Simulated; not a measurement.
# SiH2 (triplet): one geometry, many settings at angle H2–Si1–H3 = 107.8°

Aim: run SiH2 (triplet) at one geometry under a spread of methods and options, and see what each costs and gives.

The runs use an electronic-structure code, Gaussian basis; the settings change from run to run.

10 further runs of the same task are left out: 1 for a mislabelled method, 5 that didn't finish, 4 set aside as unsound or not needed.

### Step 1. The system

The geometry derives from a PBE0/def2-TZVP stationary point (not a proven minimum). One angle is set to the value named; bond lengths are kept.

3 atoms, charge 0, spin multiplicity 3.

Atoms are counted from 1 here; the program's logs count them from 0.

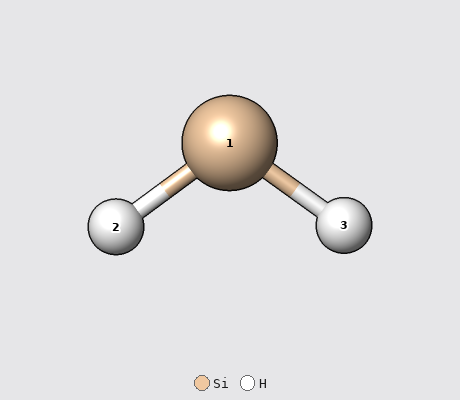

The structure; silicon light orange, hydrogen white; atoms are numbered from 1 in the order of the file.

### Step 2. MRCISD+Q(10,6)/cc-pVDZ

in.yaml

```yaml
crystal:
  periodic: [false, false, false]
  atoms:
    - {symbol: Si, position_ang: [0.000000, -0.058636, 0.000000]}
    - {symbol: H, position_ang: [0.000000, 0.816927, -1.200694]}
    - {symbol: H, position_ang: [0.000000, 0.816925, 1.200696]}
basis:
  gaussian: {orbitals: cc-pVDZ}
magnetization: {spin_polarized: false, initial_magnetization: 2}
correlation: {method: fic_mrcisd_q, electrons: all, active_space: {window: {electrons: 10, orbitals: 6}}}
```

The run is started by

```bash
$ dft run in.yaml --threads 1 --pin off --events-out ev --progress --plain --max-ram 2393MiB
```

Log, cut to the lines that bear on the results:

```text
Functional definition: HF
  name "HF"
  cite "Fock, Z. Phys. 61, 126 (1930) doi:10.1007/BF01340294"
  parent pbe
[...]
271 factors; integrals over basis functions are off by at most 1.2e-3 eV
[...]
mean field -7891.51070671 eV, -290.0076694134 hartree, gradient 1.2e-6 eV, S^2 2.000000; 0 other end points of the search recorded, 0 dependent functions left out
reference -7891.51070671 eV, -290.0076694134 hartree; 9, 7 occupied and 19, 21 virtual orbitals, 271 factors
state -7891.51162052 eV, -290.0077029956 hartree
contracted CI cycle   1: correlation 0.00000000 eV, 0.0000000000 hartree, residual 1.31e1 eV
contracted CI cycle   2: correlation -2.54031256 eV, -0.0933547648 hartree, residual 4.63e0 eV
contracted CI cycle   3: correlation -2.66164861 eV, -0.0978137821 hartree, residual 1.32e0 eV
contracted CI cycle   4: correlation -2.67152437 eV, -0.0981767096 hartree, residual 3.57e-1 eV
contracted CI cycle   5: correlation -2.67235465 eV, -0.0982072220 hartree, residual 1.04e-1 eV
contracted CI cycle   6: correlation -2.67241792 eV, -0.0982095471 hartree, residual 3.11e-2 eV
contracted CI cycle   7: correlation -2.67242258 eV, -0.0982097184 hartree, residual 7.78e-3 eV
contracted CI cycle   8: correlation -2.67242296 eV, -0.0982097323 hartree, residual 2.62e-3 eV
contracted CI cycle   9: correlation -2.67242299 eV, -0.0982097334 hartree, residual 7.11e-4 eV
state -7891.51162052 eV, -290.0077029956 hartree; corrected -7894.34498956 eV, -290.1118273871 hartree
WARN: 4 active orbitals are nearly empty or full. The corrections depend on them more than the energy does, and are more stable in an active space without them
Total energy: -7894.34498956 eV, -290.1118273871 hartree
```

It took 1.1 s on 1 thread of Arm Neoverse V1, shared host.

From the report: 12 determinants; active occupations 2.00, 2.00, 2.00, 2.00, 1.00, 1.00. The report marks this result as in doubt.

### Step 3. HF/STO-3G

in.yaml

```yaml
crystal:
  periodic: [false, false, false]
  atoms:
    - {symbol: Si, position_ang: [0.000000, -0.058636, 0.000000]}
    - {symbol: H, position_ang: [0.000000, 0.816927, -1.200694]}
    - {symbol: H, position_ang: [0.000000, 0.816925, 1.200696]}
basis:
  gaussian: {orbitals: STO-3G}
magnetization: {spin_polarized: true, initial_magnetization: 2}
hamiltonian: {xc: hf}
accuracy: high
output: {orbitals: {seedname: orbitals}}
```

The command is unchanged.

Log:

```text
Functional definition: HF
  name "HF"
  cite "Fock, Z. Phys. 61, 126 (1930) doi:10.1007/BF01340294"
  parent pbe
  exchange = exact_x
  correlation = 0
163 factors; integrals over basis functions are off by at most 7.3e-9 eV
mean field evaluation 1: about -7799.3685 eV, gradient 4.4e0 eV
mean field evaluation 2: about -7799.3740 eV, gradient 4.3e0 eV
mean field evaluation 4: about -7799.7831 eV, gradient 7.5e-1 eV
mean field evaluation 8: about -7799.8015 eV, gradient 7.0e-3 eV
mean field -7799.80146586 eV, -286.6374169749 hartree, gradient 9.3e-8 eV, S^2 2.002212; 0 other end points of the search recorded, 0 dependent functions left out
reference -7799.80146586 eV, -286.6374169749 hartree; 9, 7 occupied and 2, 4 virtual orbitals, 163 factors
Total energy: -7799.80146586 eV, -286.6374169749 hartree
```

It took 0.06 s on 1 thread of Arm Neoverse V1, shared host.

From the report: ⟨S²⟩ of the determinant 2.002 (pure triplet: 2.00).

### Step 4. CCSD(T) on ROHF/cc-pVDZ

in.yaml

```yaml
crystal:
  periodic: [false, false, false]
  atoms:
    - {symbol: Si, position_ang: [0.000000, -0.058636, 0.000000]}
    - {symbol: H, position_ang: [0.000000, 0.816927, -1.200694]}
    - {symbol: H, position_ang: [0.000000, 0.816925, 1.200696]}
basis:
  gaussian: {orbitals: cc-pVDZ}
magnetization: {spin_polarized: false, initial_magnetization: 2}
correlation: {method: ccsd_t, electrons: outside_noble_gas}
accuracy: high
scf: {lower_state_search: light}
```

The command is unchanged.

Log, cut to the lines that bear on the results:

```text
Functional definition: HF
  name "HF"
  cite "Fock, Z. Phys. 61, 126 (1930) doi:10.1007/BF01340294"
  parent pbe
[...]
551 factors; integrals over basis functions are off by at most 3.5e-9 eV
[...]
mean field -7891.51073191 eV, -290.0076703397 hartree, gradient 2.2e-8 eV, S^2 2.000000; 0 other end points of the search recorded, 0 dependent functions left out
5 core orbitals not correlated: weight in the atoms' cores, before any rotation towards them, 1.000 or more for the frozen orbitals, at most 0.000 for the correlated occupied ones
reference -7891.51073191 eV, -290.0076703397 hartree; 4, 2 occupied and 19, 21 virtual orbitals, 551 factors
second order -1.98362315 eV of doubles, -0.02989488 eV of singles
cycle   1  -2.44079350 eV  change   -4.3e-1 eV  update   5.1e-2
[...]
cycle  19  -2.61482595 eV  change  -1.3e-10 eV  update  6.1e-10
perturbative correction -0.05126711 eV, -0.0018840316 hartree
Total energy: -7894.17682497 eV, -290.1056474524 hartree
```

It took 0.57 s on 1 thread of Arm Neoverse V1, shared host.

From the report: correlation -2.6661 eV; T1 0.020; largest double amplitude 0.04.

### Step 5. CCSDT(Q)/B on UHF/cc-pVDZ

in.yaml

```yaml
crystal:
  periodic: [false, false, false]
  atoms:
    - {symbol: Si, position_ang: [0.000000, -0.058636, 0.000000]}
    - {symbol: H, position_ang: [0.000000, 0.816927, -1.200694]}
    - {symbol: H, position_ang: [0.000000, 0.816925, 1.200696]}
basis:
  gaussian: {orbitals: cc-pVDZ}
magnetization: {spin_polarized: true, initial_magnetization: 2}
correlation: {method: ccsdt_q_b, electrons: outside_noble_gas}
```

Same command.

Log:

```text
Functional definition: HF
  name "HF"
  cite "Fock, Z. Phys. 61, 126 (1930) doi:10.1007/BF01340294"
  parent pbe
  exchange = exact_x
  correlation = 0
510 factors; integrals over basis functions are off by at most 1.6e-7 eV
mean field evaluation 1: about -7890.8812 eV, gradient 6.5e0 eV
mean field evaluation 2: about -7890.8831 eV, gradient 6.5e0 eV
mean field evaluation 4: about -7891.5410 eV, gradient 7.2e-1 eV
mean field evaluation 8: about -7891.5563 eV, gradient 1.1e-3 eV
mean field evaluation 16: about -7891.5541 eV, gradient 1.4e-1 eV
mean field -7891.55625704 eV, -290.0093433573 hartree, gradient 2.1e-6 eV, S^2 2.004896; 0 other end points of the search recorded, 0 dependent functions left out
5 core orbitals not correlated: weight in the atoms' cores, before any rotation towards them, 1.000 or more for the frozen orbitals, at most 0.000 for the correlated occupied ones
reference -7891.55625704 eV, -290.0093433573 hartree; 4, 2 occupied and 19, 21 virtual orbitals, 510 factors
second order -1.97203749 eV of doubles, -0.00000000 eV of singles
cycle   1  -2.39497248 eV  change   -4.2e-1 eV  update   5.4e-2
cycle   2  -2.61509973 eV  change   -2.2e-1 eV  update   2.4e-2
cycle   3  -2.63435389 eV  change   -1.9e-2 eV  update   8.2e-3
cycle   4  -2.63814283 eV  change   -3.8e-3 eV  update   3.2e-3
cycle   5  -2.63682027 eV  change    1.3e-3 eV  update   1.2e-3
cycle   6  -2.63702414 eV  change   -2.0e-4 eV  update   3.7e-4
cycle   7  -2.63732927 eV  change   -3.1e-4 eV  update   1.3e-4
cycle   8  -2.63730792 eV  change    2.1e-5 eV  update   4.0e-5
cycle   9  -2.63728120 eV  change    2.7e-5 eV  update   1.5e-5
cycle  10  -2.63728830 eV  change   -7.1e-6 eV  update   5.4e-6
cycle  11  -2.63728851 eV  change   -2.1e-7 eV  update   1.9e-6
cycle  12  -2.63728873 eV  change   -2.2e-7 eV  update   7.5e-7
perturbative correction -0.00082559 eV, -0.0000303400 hartree
Total energy: -7894.19437137 eV, -290.1062922706 hartree
```

It took 2.6 s on 1 thread of Arm Neoverse V1, shared host.

From the report: ⟨S²⟩ of the determinant 2.005 (pure triplet: 2.00); correlation -2.6381 eV; T1 0.016; largest double amplitude 0.05.

### Step 6. CCSD(T) on ROHF/def2-SVPD

in.yaml

```yaml
crystal:
  periodic: [false, false, false]
  atoms:
    - {symbol: Si, position_ang: [0.000000, -0.058636, 0.000000]}
    - {symbol: H, position_ang: [0.000000, 0.816927, -1.200694]}
    - {symbol: H, position_ang: [0.000000, 0.816925, 1.200696]}
basis:
  gaussian: {orbitals: def2-SVPD}
magnetization: {spin_polarized: false, initial_magnetization: 2}
hamiltonian: {pseudopotentials: {relativity: scalar}}
correlation: {method: ccsd_t, electrons: all}
```

Launched as before.

Log, cut to the lines that bear on the results:

```text
Functional definition: HF
  name "HF"
  cite "Fock, Z. Phys. 61, 126 (1930) doi:10.1007/BF01340294"
  parent pbe
[...]
388 factors; integrals over basis functions are off by at most 1.2e-3 eV
[...]
mean field -7903.86270003 eV, -290.4615967956 hartree, gradient 5.4e-7 eV, S^2 2.000000; 0 other end points of the search recorded, 0 dependent functions left out
reference -7903.86270003 eV, -290.4615967956 hartree; 9, 7 occupied and 31, 33 virtual orbitals, 388 factors
second order -2.30720399 eV of doubles, -0.03011270 eV of singles
cycle   1  -2.76221297 eV  change   -4.2e-1 eV  update   5.3e-2
[...]
cycle   9  -2.94490384 eV  change    7.8e-6 eV  update   8.9e-6
perturbative correction -0.06864105 eV, -0.0025225121 hartree
Total energy: -7906.87624492 eV, -290.5723425276 hartree
Relativity: scalar
```

Run time: 1.2 s. Hardware: 1 thread of Arm Neoverse V1, shared host.

From the report: correlation -3.0135 eV; T1 0.014; largest double amplitude 0.04.

### Step 7. The runs in one table

Where basis and cores are those of an earlier FCI/cc-pVDZ run (-7894.1943 eV), and the state is the same kind, the miss against it is given. † marks a result that the program doubts.

```
                                     level         correlated  functions  energy (eV)  from FCI (meV)    time
                  MRCISD+Q(10,6)/cc-pVDZ †                all         28   -7894.3450                   1.1 s
                                 HF/STO-3G                            11   -7799.8015                  0.06 s
                   CCSD(T) on ROHF/cc-pVDZ  outside noble gas         28   -7894.1768            17.4  0.57 s
                 CCSDT(Q)/B on UHF/cc-pVDZ  outside noble gas         28   -7894.1944            -0.1   2.6 s
CCSD(T) on ROHF/def2-SVPD (relativity set)                all         40   -7906.8762                   1.2 s
```

### Step 8. Results

| quantity | value |
| --- | --- |
| runs | 5 |
| quickest | HF/STO-3G, 0.06 s |
| slowest | CCSDT(Q)/B on UHF/cc-pVDZ, 2.6 s |

**Reading.** Total energies in different bases, with other cores or another treatment of relativity can't be set against each other. CCSDT(Q)/B on UHF/cc-pVDZ took 44 times as long as HF/STO-3G; the jobs differ in more than the method. Among the correlated runs with a miss given, it spans -0 to +17 meV.
